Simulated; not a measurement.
# Infrared spectrum of GaN from first principles

GaN, hexagonal, space group P6₃mc (No. 186); a = 3.153 Å and c = 5.141 Å. The modes were computed with LDA by linear response (a plane-wave cutoff of 1143 eV and 9 × 9 × 6 k-points). Each line is drawn with a width of 6 cm⁻¹, chosen for the plot; the lines are those of transverse modes, and the longitudinal ones of polar modes lie higher.

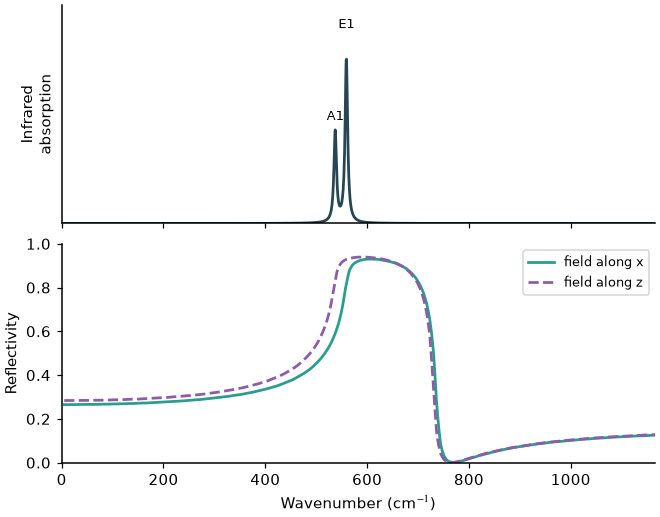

**At which wavenumber is the strongest infrared line?** 559.2 cm⁻¹.

**How many lines does the infrared spectrum show, counting those above 3 % of the strongest?** Two, although there are 9 optical modes at the zone centre.

| frequency (cm⁻¹) | modes | infrared (strongest = 100) |
| --- | --- | --- |
| 140.3 | 2 | 0 |
| 335.4 | 1 | 0 |
| 537.3 | 1 | 55 |
| 559.2 | 2 | 100 |
| 567.7 | 2 | 0 |
| 697.7 | 1 | 0 |

With the field along x more than 80 % of the light is reflected from about 560 to 705 cm⁻¹: the reststrahlen band. The reflectivity treats each mode as an oscillator whose damping is assumed to be 2 % of its frequency.

Run time: 2.6 min on 4 threads of Arm Neoverse V1, shared host (DFPT phonons, LDA, GaN, 4 atoms, k-mesh 9×9×6, cutoff 1142.9 eV).
